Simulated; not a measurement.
# P on the Sn site in SnO₂: how the atoms around it move

P on the Sn site in SnO₂, a crystal with space group Pnnm: neutral, in a supercell of 72 atoms whose total spin moment was set to 1 μB. The atoms were relaxed with PBEsol.

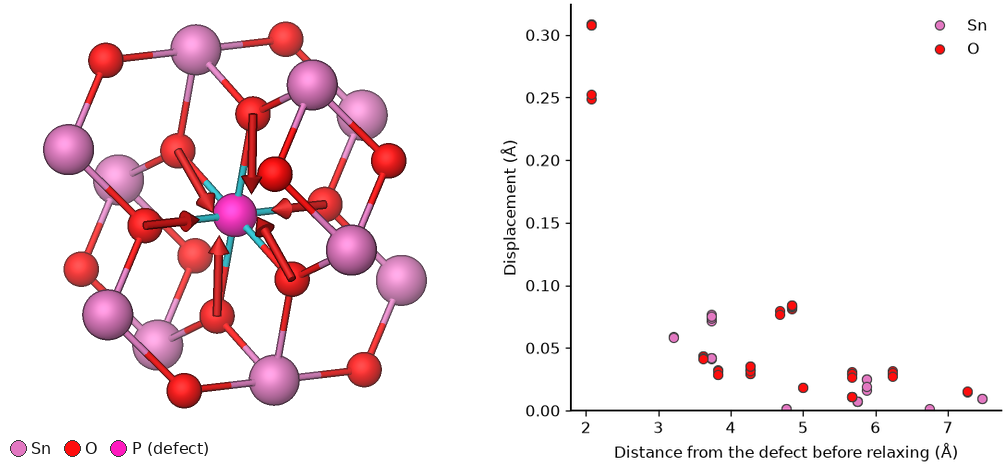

Left: the surroundings of the defect before relaxing, with arrows 5 times as long as the displacements. Right: how far each other atom moves.

The nearest neighbours of the P atom are six O. Their distance from it shrinks from 2.07 to 1.79 Å on average. The largest displacement of another atom is 0.31 Å; beyond 4.8 Å, half the shortest distance between a defect and its periodic image, no atom moves by more than 0.09 Å.

Cost of the run (relaxation of atoms, PBEsol, spin-polarised, Sn23PO48, 72 atoms, k-mesh 1×1×1, cutoff 420 eV): 2.9 min of wall time on 8 threads of Arm Neoverse V2, shared host.
